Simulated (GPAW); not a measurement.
# Which line is the isotropic one? ¹H in NiH₂O₂

NiH₂O₂ (space group P1, No. 1). Its Ni ions each carry a spin of 1, and some of their spin density reaches the other nuclei. That density was computed in GPAW with revPBE (U = 6.2 eV on Ni), the atoms as given and all moments parallel, and scaled down to the polarisation that a field gives above the ordering temperature, as S(S + 1)/(T − θ), with θ set to zero, which leaves the size of the shifts rough. The spread of the sidebands comes from the dipole fields of the ions. The spectra are drawn for 4.7 T (200.1 MHz) and 330 K, with lines of a set width; real ones are often much broader and then run together.

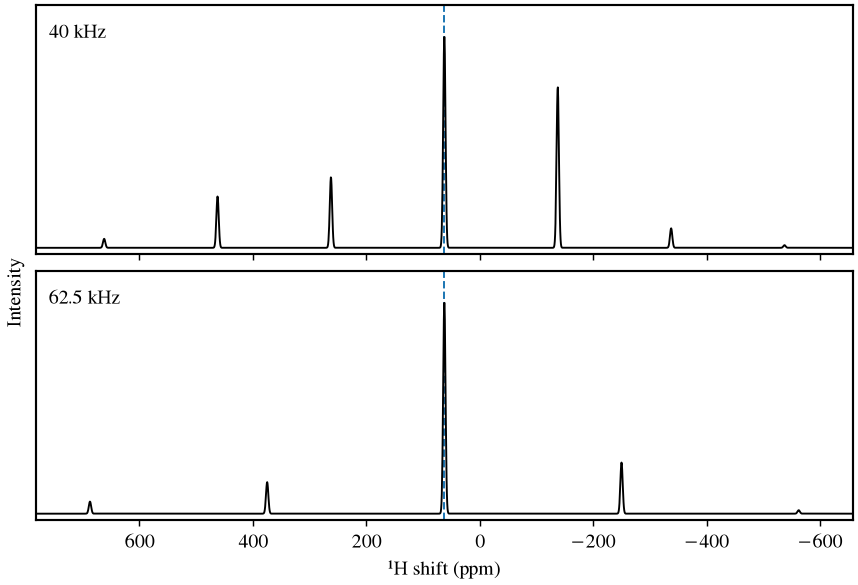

The isotropic line stands at 62 ppm (dashed) in both spectra. All others are sidebands, 200 ppm apart at 40 kHz and 312 ppm at 62.5 kHz, so they move when the rate changes and give themselves away. Faster spinning also leaves fewer of them. Orbital shifts and those from an anisotropic g aren't included. Whether NiH₂O₂ takes this structure at room conditions isn't tested here.

Cost of the run (GPAW, SCF, revPBE+U, spin-polarised, NiH2O2, 10 atoms, k-mesh 4×7×3, cutoff 500 eV): 2.9 min of wall time on 4 MPI ranks of Arm Neoverse V1, shared host.
